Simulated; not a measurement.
# Br_S (+1) in a 54-atom cell of ZnS (F-43m)

Wanted: the geometry of Br_S at charge +1 in ZnS (F-43m), and the states that it brings. We take a cell of 54 host atoms with 1 S taken out and 1 Br put in.

Program: an electronic-structure code. Level of theory: plane-wave PAW DFT, r2SCAN; relaxation and single points of a defect supercell at fixed charge in a uniform background. Results are calculated unless marked as measured.

### Step 1. The starting structure

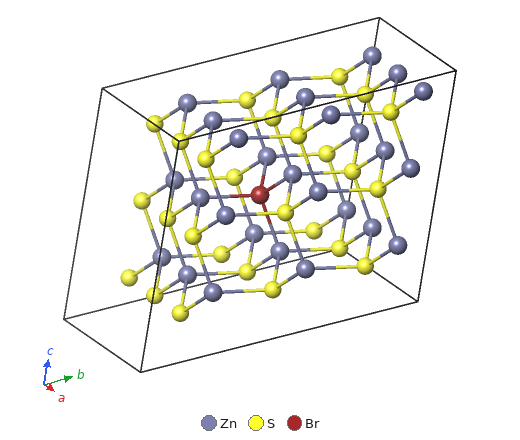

The starting structure, seen slightly off an axis (zinc blue, sulfur yellow, bromine red).

The cell holds 54 atoms: 27 Zn, 26 S and 1 Br. Its edges and angles: a = 11.435 Å, b = 11.435 Å, c = 11.435 Å, α = 60.0°, β = 60.0°, γ = 60.0°. It derives from ZnS (space group F-43m). Nearest the centre at fractional (0.250, 0.583, 0.583): Br10 at 0.00 Å, Zn35 at 2.33 Å, Zn17 at 2.33 Å, Zn29 at 2.33 Å, Zn33 at 2.33 Å, S16 at 3.81 Å, S12 at 3.81 Å, S52 at 3.81 Å. The cell carries charge +1.

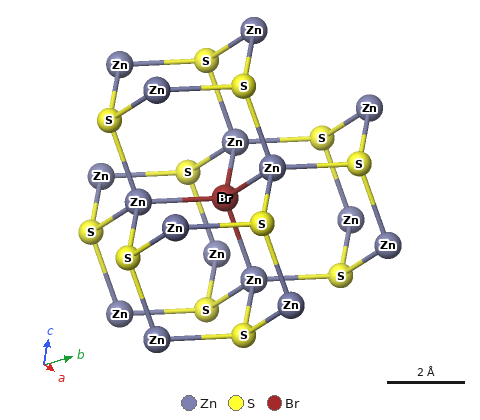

The atoms within 5 Å of the centre.

Known beforehand: the electronic dielectric constant, 6.09, and the static one, 9.21, computed on the host (DFPT, PBEsol, on the r2SCAN cell), and a cell off the functional's own equilibrium shifts the ionic part.

The cell's shortest repeat is 11.4 Å.

### Step 2. Relaxation, r2SCAN

Random displacements of about 0.05 Å break the site symmetry at the start, so that the relaxation can reach a distorted minimum if there is one. Forces are taken at one point at (¼, ¼, ¼). The cell holds 1 electron fewer than the neutral one, with a uniform background that keeps it neutral on the whole.

File qp1.relax/input.yaml:

```yaml
crystal:
  lattice:
    - [0.0, 8.08548368, 8.08548368]
    - [8.08548368, 0.0, 8.08548368]
    - [8.08548368, 8.08548368, 0.0]
  atoms:
    - { symbol: Zn, position: [0.0, 0.0, 0.0] }
    - { symbol: S, position: [0.25, 0.25, 0.25] }
    - { symbol: Zn, position: [0.0, 0.0, 0.33333333] }
    - { symbol: S, position: [0.25, 0.25, 0.58333333] }
    - { symbol: Zn, position: [0.0, 0.0, 0.66666667] }
    - { symbol: S, position: [0.25, 0.25, 0.91666667] }
    - { symbol: Zn, position: [0.0, 0.33333333, 0.0] }
    - { symbol: S, position: [0.25, 0.58333333, 0.25] }
    - { symbol: Zn, position: [0.0, 0.33333333, 0.33333333] }
    - { symbol: Br, position: [0.25, 0.58333333, 0.58333333] }
    - { symbol: Zn, position: [0.0, 0.33333333, 0.66666667] }
    - { symbol: S, position: [0.25, 0.58333333, 0.91666667] }
    - { symbol: Zn, position: [0.0, 0.66666667, 0.0] }
    - { symbol: S, position: [0.25, 0.91666667, 0.25] }
    - { symbol: Zn, position: [0.0, 0.66666667, 0.33333333] }
    - { symbol: S, position: [0.25, 0.91666667, 0.58333333] }
    - { symbol: Zn, position: [0.0, 0.66666667, 0.66666667] }
    - { symbol: S, position: [0.25, 0.91666667, 0.91666667] }
    - { symbol: Zn, position: [0.33333333, 0.0, 0.0] }
    - { symbol: S, position: [0.58333333, 0.25, 0.25] }
    - { symbol: Zn, position: [0.33333333, 0.0, 0.33333333] }
    - { symbol: S, position: [0.58333333, 0.25, 0.58333333] }
    - { symbol: Zn, position: [0.33333333, 0.0, 0.66666667] }
    - { symbol: S, position: [0.58333333, 0.25, 0.91666667] }
    - { symbol: Zn, position: [0.33333333, 0.33333333, 0.0] }
    - { symbol: S, position: [0.58333333, 0.58333333, 0.25] }
    - { symbol: Zn, position: [0.33333333, 0.33333333, 0.33333333] }
    - { symbol: S, position: [0.58333333, 0.58333333, 0.58333333] }
    - { symbol: Zn, position: [0.33333333, 0.33333333, 0.66666667] }
    - { symbol: S, position: [0.58333333, 0.58333333, 0.91666667] }
    - { symbol: Zn, position: [0.33333333, 0.66666667, 0.0] }
    - { symbol: S, position: [0.58333333, 0.91666667, 0.25] }
    - { symbol: Zn, position: [0.33333333, 0.66666667, 0.33333333] }
    - { symbol: S, position: [0.58333333, 0.91666667, 0.58333333] }
    - { symbol: Zn, position: [0.33333333, 0.66666667, 0.66666667] }
    - { symbol: S, position: [0.58333333, 0.91666667, 0.91666667] }
    - { symbol: Zn, position: [0.66666667, 0.0, 0.0] }
    - { symbol: S, position: [0.91666667, 0.25, 0.25] }
    - { symbol: Zn, position: [0.66666667, 0.0, 0.33333333] }
    - { symbol: S, position: [0.91666667, 0.25, 0.58333333] }
    - { symbol: Zn, position: [0.66666667, 0.0, 0.66666667] }
    - { symbol: S, position: [0.91666667, 0.25, 0.91666667] }
    - { symbol: Zn, position: [0.66666667, 0.33333333, 0.0] }
    - { symbol: S, position: [0.91666667, 0.58333333, 0.25] }
    - { symbol: Zn, position: [0.66666667, 0.33333333, 0.33333333] }
    - { symbol: S, position: [0.91666667, 0.58333333, 0.58333333] }
    - { symbol: Zn, position: [0.66666667, 0.33333333, 0.66666667] }
    - { symbol: S, position: [0.91666667, 0.58333333, 0.91666667] }
    - { symbol: Zn, position: [0.66666667, 0.66666667, 0.0] }
    - { symbol: S, position: [0.91666667, 0.91666667, 0.25] }
    - { symbol: Zn, position: [0.66666667, 0.66666667, 0.33333333] }
    - { symbol: S, position: [0.91666667, 0.91666667, 0.58333333] }
    - { symbol: Zn, position: [0.66666667, 0.66666667, 0.66666667] }
    - { symbol: S, position: [0.91666667, 0.91666667, 0.91666667] }
  host:
    repeats: [3, 3, 3]
    atoms:
      - { symbol: Zn, position: [0.0, 0.0, 0.0] }
      - { symbol: S, position: [0.75, 0.75, 0.75] }
total_charge: 1
basis:
  ecutwfc: 500
  xc_grid: 2
hamiltonian:
  xc: r2scan
  pseudopotentials: { kind: paw, paw: { folder: soft_1 } }
kpoints:
  mp_grid: { grid: [1, 1, 1], shift: [0.25, 0.25, 0.25] }
scf:
  occupations: { method: fixed }
  max_iter: 60
output:
  forces: true
  charged_corrections:
    epsilon: 6.09
    static_epsilon: 9.21
    defect_position: [0.25, 0.583333, 0.583333]
relax:
  f_tol: 0.02
  max_steps: 80
  random_displacement: { amplitude: 0.05, seed: 3108 }
checkpoint:
  write: "../qp1.relax.run"
  compress: false
  write_wavefunctions: true
  write_every: 100000
```

Launch:

```
> dft run input.yaml --threads 4 --pin off --max-ram 15073MiB --backend cpu --events-out ev --progress --plain --runs-dir out
```

Numbers of over 12 decimals in the logs are rounded to 6 here.

Output:

```text
[... repeated set-up lines and file paths are left out, and long positions are rounded to six places ...]
Engine: dft, aarch64-unknown-linux-gnu
Pseudopotentials: kind: paw
Pseudopotential: Zn, paw, valence charge 12, recommended cutoff 500 eV (meta_gga), soft_1/Zn.paw
Pseudopotential: S, paw, valence charge 6, recommended cutoff 500 eV (meta_gga), soft_1/S.paw
Pseudopotential: Br, paw, valence charge 7, recommended cutoff 500 eV (meta_gga), soft_1/Br.paw
Functional definition: r2SCAN
  parameter k0 = 0.174
  parameter k1 = 0.065
  parameter a1 = 4.9479
  exchange = r2scan_x(k0 = k0, k1 = k1, a1 = a1)
  correlation = r2scan_c
Crystal: 54 atoms, lattice volume = 1057.178 Å³
Basis set: ecut = 500 eV, 26813 PW (Γ), exchange–correlation on 180×180×180 points (8 copies of the dense FFT grid, shifted against one another)
Bands: 297, of which v1, the nominal top of the filled ones, is band 243 counted from 1 (242 counted from 0)
Symmetry: 1 space group operations
k-points: 1
Non-local potential: Zn, projectors of the file, l = 0: 2, l = 1: 2, l = 2: 3, l = 3: 1
Non-local potential: S, projectors of the file, l = 0: 2, l = 1: 2, l = 2: 1
Non-local potential: Br, projectors of the file, l = 0: 2, l = 1: 2, l = 2: 2
PAW form: soft (Blöchl's): semilocal exchange-correlation on the pseudo side does not see the compensation charge
PAW frozen core: Zn, regenerated for the run's functional (the file was generated under x = pbe(κ = 0.804, μ = 0.219515), c = pbe(β = 0.066725))
PAW frozen core: S, regenerated for the run's functional (the file was generated under x = pbe(κ = 0.804, μ = 0.219515), c = pbe(β = 0.066725))
PAW frozen core: Br, regenerated for the run's functional (the file was generated under x = pbe(κ = 0.804, μ = 0.219515), c = pbe(β = 0.066725))
PAW one-centre angular grid: Zn, 590 points (default); XC on 160 Gauss nodes
PAW one-centre angular grid: S, 302 points (default); XC on 160 Gauss nodes
PAW one-centre angular grid: Br, 302 points (default); XC on 160 Gauss nodes
Initial density: superposition of atomic densities (chi_scale 0.1, normalization cell, long waves kept (reshape's long-wave potential 0.13 eV rms))
Initial wavefunctions: pseudopotential atomic-orbital guess
Functional: x = r2scan, c = r2scan; τ floored in thin density (d = 2e-4 eV/Å³)
SCF iter   1: F=—  HF=-116198.470989 eV  |F-HF|=—  |Δ(HF+E_count)|=         —  Δρ=6.35e-2  dr2=2.96e1  dr2_τ=4.58e-1  ethr=3.10e-3  ⟨swp⟩=5.0  Hψ=1088  notcnv=0  defer=48
preconditioner: auto → Resta (q_TF=auto, 2.397 Å⁻¹)  ε∞=5.3  [insulator: Δε(μ)=3.273 eV  Ē_g=12.161 eV  n_scr=258 (ndim 8)  ℏωp=25.2 eV  f_vac=0.000  ε∞_Penn≈5.3]
SCF iter   2: F=—  HF=-116193.197621 eV  |F-HF|=—  |Δ(HF+E_count)|=    5.27e0  Δρ=1.92e-2  dr2=5.34e0  dr2_τ=7.30e-2  ethr=3.10e-3  ⟨swp⟩=3.0  Hψ=547  notcnv=0  defer=50
SCF iter   3: F=—  HF=-116192.673702 eV  |F-HF|=—  |Δ(HF+E_count)|=   5.24e-1  Δρ=1.42e-2  dr2=1.97e0  dr2_τ=2.19e-2  ethr=1.10e-3  ⟨swp⟩=4.0  Hψ=547  notcnv=0  defer=52
SCF iter   4: F=—  HF=-116192.421036 eV  |F-HF|=—  |Δ(HF+E_count)|=   2.53e-1  Δρ=5.02e-3  dr2=2.06e-1  dr2_τ=2.27e-3  ethr=4.05e-4  ⟨swp⟩=4.0  Hψ=563  notcnv=0  defer=51
SCF iter   5: F=—  HF=-116192.446342 eV  |F-HF|=—  |Δ(HF+E_count)|=   2.53e-2  Δρ=1.18e-3  dr2=1.00e-2  dr2_τ=8.05e-4  ethr=4.24e-5  ⟨swp⟩=4.0  Hψ=500  notcnv=0  defer=52
SCF iter   6: F=—  HF=-116192.448161 eV  |F-HF|=—  |Δ(HF+E_count)|=   1.82e-3  Δρ=6.27e-4  dr2=2.67e-3  dr2_τ=3.15e-5  ethr=2.06e-6  ⟨swp⟩=2.0  Hψ=497  notcnv=0  defer=52
SCF iter   7: F=—  HF=-116192.450218 eV  |F-HF|=—  |Δ(HF+E_count)|=   2.06e-3  Δρ=5.13e-4  dr2=1.57e-3  dr2_τ=1.66e-5  ethr=5.48e-7  ⟨swp⟩=2.0  Hψ=542  notcnv=0  defer=52
SCF iter   8: F=—  HF=-116192.449548 eV  |F-HF|=—  |Δ(HF+E_count)|=   6.70e-4  Δρ=9.44e-5  dr2=5.25e-5  dr2_τ=7.91e-7  ethr=3.24e-7  ⟨swp⟩=2.0  Hψ=495  notcnv=0  defer=52
SCF iter   9: F=-116192.449600 eV  HF=-116192.449602 eV  |F-HF|=1.80e-6  |Δ(HF+E_count)|=   5.42e-5  Δρ=1.69e-5  dr2=3.86e-6  dr2_τ=1.17e-7  ethr=2.06e-9  ⟨swp⟩=5.0  Hψ=1199  notcnv=0
SCF 1 converged in 9 iterations: F = -116192.449600 eV  dr2 = 3.86e-6
  greatest PAW one-centre occupation: 0.985 electrons in one spin orbital (limit 2), on the Zn atom at site 16 (counted from 0), in its partial waves of l = 2
relax step   1: F+E_penalty+E_count = -116192.44960016 eV  Δ(F+E_penalty+E_count) = +0.000e0 eV  max|allowed force component| = 1.782e0 eV/Å  Δτ_max = 0.0000 Å  (9 SCF iters, dr2 threshold 1.00e-5 eV, accepted)
[... the SCF cycles and remarks between the steps are left out from here to the last step ...]
relax step   2: F+E_penalty+E_count = -116193.65136733 eV  Δ(F+E_penalty+E_count) = -1.202e0 eV  max|allowed force component| = 7.962e-1 eV/Å  Δτ_max = 0.1456 Å  (6 SCF iters, dr2 threshold 1.00e-4 eV, accepted)
relax step   3: F+E_penalty+E_count = -116194.05472048 eV  Δ(F+E_penalty+E_count) = -4.034e-1 eV  max|allowed force component| = 7.929e-2 eV/Å  Δτ_max = 0.1702 Å  (7 SCF iters, dr2 threshold 3.96e-5 eV, accepted)
relax step   4: F+E_penalty+E_count = -116194.06252115 eV  Δ(F+E_penalty+E_count) = -7.801e-3 eV  max|allowed force component| = 2.444e-2 eV/Å  Δτ_max = 0.0109 Å  (7 SCF iters, accepted)
SCF iter   1: F=—  HF=-116194.059426 eV  |F-HF|=—  |Δ(HF+E_count)|=         —  Δρ=4.13e-4  dr2=1.25e-3  dr2_τ=3.62e-3  ethr=2.26e-6  ⟨swp⟩=6.0  Hψ=775  notcnv=0  defer=52
SCF iter   2: F=—  HF=-116194.062756 eV  |F-HF|=—  |Δ(HF+E_count)|=   3.33e-3  Δρ=2.07e-4  dr2=1.90e-4  dr2_τ=5.80e-6  ethr=2.57e-7  ⟨swp⟩=3.0  Hψ=570  notcnv=0  defer=52
SCF iter   3: F=—  HF=-116194.062800 eV  |F-HF|=—  |Δ(HF+E_count)|=   4.46e-5  Δρ=7.00e-5  dr2=3.04e-5  dr2_τ=7.33e-7  ethr=3.92e-8  ⟨swp⟩=2.0  Hψ=427  notcnv=0  defer=50
SCF iter   4: F=—  HF=-116194.063448 eV  |F-HF|=—  |Δ(HF+E_count)|=   6.48e-4  Δρ=3.74e-5  dr2=9.35e-6  dr2_τ=9.02e-8  ethr=6.26e-9  ⟨swp⟩=2.0  Hψ=490  notcnv=0  defer=50
SCF iter   5: F=—  HF=-116194.063445 eV  |F-HF|=—  |Δ(HF+E_count)|=   3.55e-6  Δρ=8.94e-6  dr2=1.83e-6  dr2_τ=1.70e-8  ethr=1.92e-9  ⟨swp⟩=2.0  Hψ=462  notcnv=0  defer=50
SCF iter   6: F=-116194.063445 eV  HF=-116194.063445 eV  |F-HF|=4.99e-9  |Δ(HF+E_count)|=   1.13e-7  Δρ=2.18e-6  dr2=5.35e-8  dr2_τ=1.54e-9  ethr=2.06e-11  ⟨swp⟩=3.0  Hψ=1277  notcnv=0
SCF 5 converged in 6 iterations: F = -116194.063445 eV  dr2 = 5.35e-8
relax step   5: F+E_penalty+E_count = -116194.06344458 eV  Δ(F+E_penalty+E_count) = -9.234e-4 eV  max|allowed force component| = 1.658e-2 eV/Å  Δτ_max = 0.0094 Å  (6 SCF iters, accepted)
NSCF: frozen V_eff on 1 k-points
the band table was solved once a step of the walk had ended and its energy, with any forces and stress, was formed, with the checks that follow a solve (1299 applications of the Hamiltonian). They found nothing against the state; [...]
iter 1 solved again at ethr=1.11e-11 eV; its pass at ethr=3.10e-3 eV (dr2=5.38e-8 eV) is discarded
SCF iter   1: F=—  HF=-116194.063445 eV  |F-HF|=—  |Δ(HF+E_count)|=         —  Δρ=2.18e-6  dr2=5.36e-8  dr2_τ=1.55e-9  ethr=1.11e-11  ⟨swp⟩=1.0  Hψ=826  notcnv=0
SCF iter   2: F=-116194.063445 eV  HF=-116194.063445 eV  |F-HF|=8.44e-10  |Δ(HF+E_count)|=   7.39e-9  Δρ=1.03e-6  dr2=1.96e-8  dr2_τ=1.94e-10  ethr=1.10e-11  ⟨swp⟩=4.0  Hψ=1002  notcnv=0
SCF 6 converged in 2 iterations: F = -116194.063445 eV  dr2 = 1.96e-8
NSCF: frozen V_eff on 1 k-points
the band table was solved once a step of the walk had ended and its energy, with any forces and stress, was formed, with the checks that follow a solve (900 applications of the Hamiltonian). They found nothing against the state; [...]
SCF converged after 2 iterations
Free energy (F): -116194.063445 eV
Harris-Foulkes:  -116194.063445 eV  (|F-HF|=8.44e-10)
Internal energy: -116194.063445 eV  (E = F + TS)
E sigma→0 (E₀):  -116194.063445 eV
Fermi energy:    5.586793 eV
--- Per-component energies (eV) ---
  E_band       = -25.182497
  E_kinetic    = 6828.628404
  E_local      = -61410.208201  (includes V_loc(G=0)·N_el)
  E_nonlocal   = 23255.654740
  E_hartree    = 23488.971056
  E_xc         = -4250.724270
  E_vxc        = -3814.448196  (∫ρ·V_xc dr)
  E_paw        = -70119.824159  (= ΣΔE_a)
  E_vpaw       = -12047.295228  (= ΣTr[D̂ρ^β])
  E_aug_tail   = 0.001885  (compensation charges beyond the density's cutoff)
  E_vtau       = 184.544591  (kinetic-family band-sum trace: ∫τ·v_τ [+ j·A + Jᵃ·Aᵃ] dr)
  E_ewald      = -33978.620116
  E_core_change = -7.942783  (= ΣΔE_core)
  E_smearing   = -0.000000  (= −TS)
  E_closure    = -0.000000  (closes the sum)
  E_deformation_potential = 11.958133  (in the stress; not in F)
  Σ components = -116194.063445   (vs F -116194.063445, Δ=0.00e0)
--- Forces (eV/Å), atoms counted from 1 ---
  atom   1  Zn    -0.00173357     0.00133277     0.00169904
  atom   2  S     -0.00228898     0.00112482    -0.00135457
  [... 7 atoms left out ...]
  atom  10  Br     0.00954368     0.00929801    -0.00408400
  [... 1 atom left out ...]
  atom  12  S      0.00150054     0.00006797     0.00355095
  [... 3 atoms left out ...]
  atom  16  S      0.00048150    -0.00227407     0.00152426
  atom  17  Zn    -0.00332410    -0.00200055     0.00152401
  [... 10 atoms left out ...]
  atom  28  S      0.00054936     0.00195207     0.00127186
  atom  29  Zn    -0.00359878     0.00035488    -0.00397624
  [... 3 atoms left out ...]
  atom  33  Zn    -0.01658292    -0.01195878     0.01311557
  [... 1 atom left out ...]
  atom  35  Zn    -0.00592900    -0.00741682    -0.00844309
  [... 12 atoms left out ...]
  atom  48  S      0.00390804    -0.00110798    -0.00014662
  [... 3 atoms left out ...]
  atom  52  S     -0.00123257    -0.00084894    -0.00248024
  [... 2 atoms left out ...]
  max |Σ_I F_I| component: 1.10e-3 eV/Å
--- Charged-cell corrections in eV (Makov–Payne, q = +1.000 e, ε = 9.210) ---
  F (periodic)     = -116194.063445  (uncorrected; the corrections below are reported, never added to it)
  E_corr1          = +0.221642  (monopole, q²α_M/2εL)
  F Makov-Payne    = -116193.841802  (F + E_corr1; no measured alignment; for a localised charge, not one spread in a band: unchecked)
  no potential alignment in this run, which stands beside a crystal: run the host's input off dft write-host-input, and read the two finished runs by dft place-levels (neither reads a slab, a wire or a sheet, whose cell leaves a vacuum)
--- Band table (eV) ---
  k-point 0: bands = ["-10.1437", "-7.9869", "-7.6261", "-7.4607", [... 289 left out ...] "12.7367", "12.9673", "12.9677", "12.9865"]
--- Relaxed structure (5 steps of the walk, 5 accepted, 0 SCFs on fresh bases) ---
  F+E_penalty+E_count = -116194.06344458 eV   max|allowed force component| = 1.658e-2 eV/Å
  atoms:
    - { symbol: Zn, position: [0.000458, -0.000857, 8.83629261254312e-5] }
    - { symbol: S, position: [0.250291, 0.249484, 0.250325] }
    [... 7 atoms left out ...]
    - { symbol: Br, position: [0.250920, 0.583201, 0.584049] }
    [... 1 atom left out ...]
    - { symbol: S, position: [0.249602, 0.581746, 0.919722] }
    [... 3 atoms left out ...]
    - { symbol: S, position: [0.249549, 0.918769, 0.582637] }
    - { symbol: Zn, position: [-0.031089, 0.676286, 0.677303] }
    [... 10 atoms left out ...]
    - { symbol: S, position: [0.586621, 0.581712, 0.582660] }
    - { symbol: Zn, position: [0.344019, 0.301439, 0.677130] }
    [... 3 atoms left out ...]
    - { symbol: Zn, position: [0.343632, 0.675901, 0.303348] }
    [... 1 atom left out ...]
    - { symbol: Zn, position: [0.343771, 0.675905, 0.676824] }
    [... 12 atoms left out ...]
    - { symbol: S, position: [0.916613, 0.581849, 0.919732] }
    [... 3 atoms left out ...]
    - { symbol: S, position: [0.916706, 0.918769, 0.582669] }
    [... 2 atoms left out ...]
```

It took 2.7 min on 4 threads of Arm Neoverse V1, shared host; peak memory 2.9 GiB.

The steps of the relaxation:

```tsv
step	energy less that of the first step (eV)	largest force component (eV/Å)
1	0.0000	1.7818
2	-1.2018	0.7962
3	-1.6051	0.0793
4	-1.6129	0.0244
5	-1.6138	0.0166
```

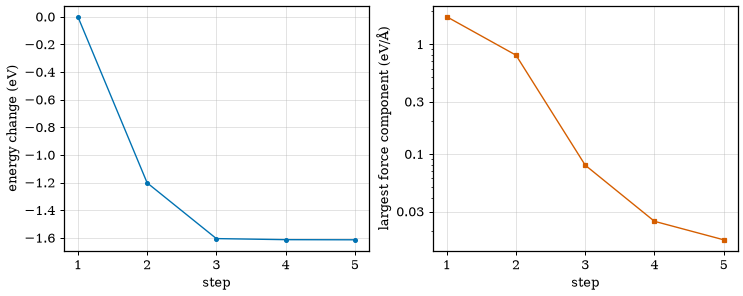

Energy and largest force along the relaxation.

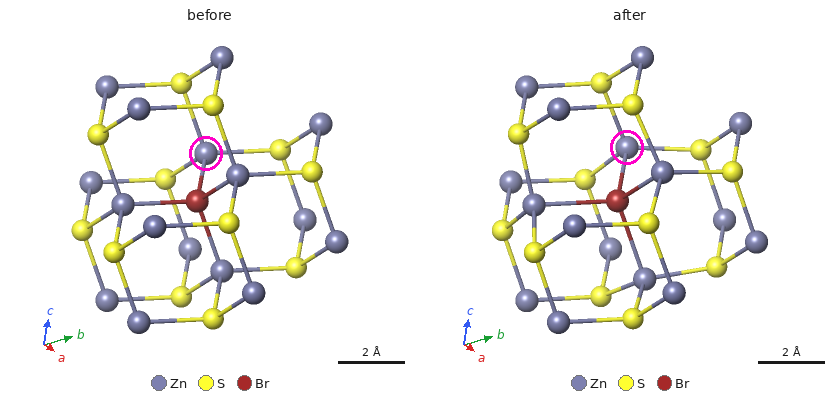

Before and after: the atoms that start within 5 Å of the centre. Zn17, which moves most, is ringed if it is among them.

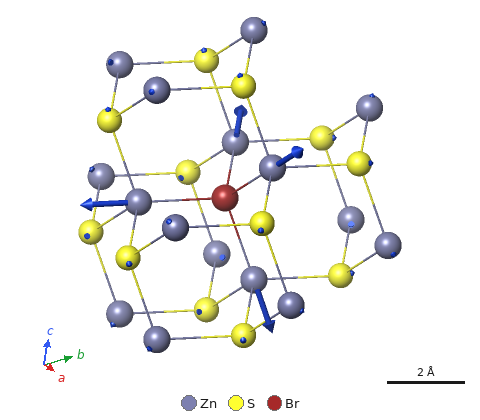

Displacements in the relaxation from the typed sites near the centre, exaggerated, the mean shift taken out; the longest in the cell stands for 0.29 Å.

The atoms that moved most (Å, from the sites as typed, ahead of the random displacement, the mean shift of all atoms taken out):

```tsv
atom	dx	dy	dz	length
Zn17	0.168	-0.171	-0.172	0.294
Zn29	-0.170	0.166	-0.170	0.291
Zn33	-0.164	-0.165	0.160	0.282
Zn35	0.161	0.161	0.161	0.279
Zn11	0.001	0.002	-0.029	0.029
Zn3	-0.008	-0.027	-0.007	0.029
Zn27	-0.029	0.002	0.002	0.029
Zn7	-0.007	-0.008	-0.026	0.028
```

The largest force component ends at 0.0166 eV/Å, within the tolerance of 0.02 eV/Å. The energy fell by 1.61 eV, counted from the randomly displaced start.

Neighbours of Br10 at the end:

```tsv
atom	distance (Å)
Zn35	2.599
Zn33	2.621
Zn29	2.631
Zn17	2.633
S16	3.821
S28	3.822
S12	3.822
S14	3.829
S26	3.829
S52	3.829
S22	3.830
S6	3.830
S48	3.831
S46	3.839
S8	3.840
S4	3.840
```

(Part 1 of 2 ends here.)

[Logs are printed without paths, hosts, clocks, repeated set-up lines and the standing remarks that a program may print on its own settings, such as how far it seeks lower states.]

[Hosts, paths, dates, database ids (printed as entryN), source tags and the programs' standing remarks are cut or masked in the printed files.]

[A defect's name tells the site on which it was built; relaxed atoms can leave that site.]

[For some hosts the program warned that the k-mesh of the response run may be too coarse for force constants and the static dielectric constant; such warnings are not shown here.]
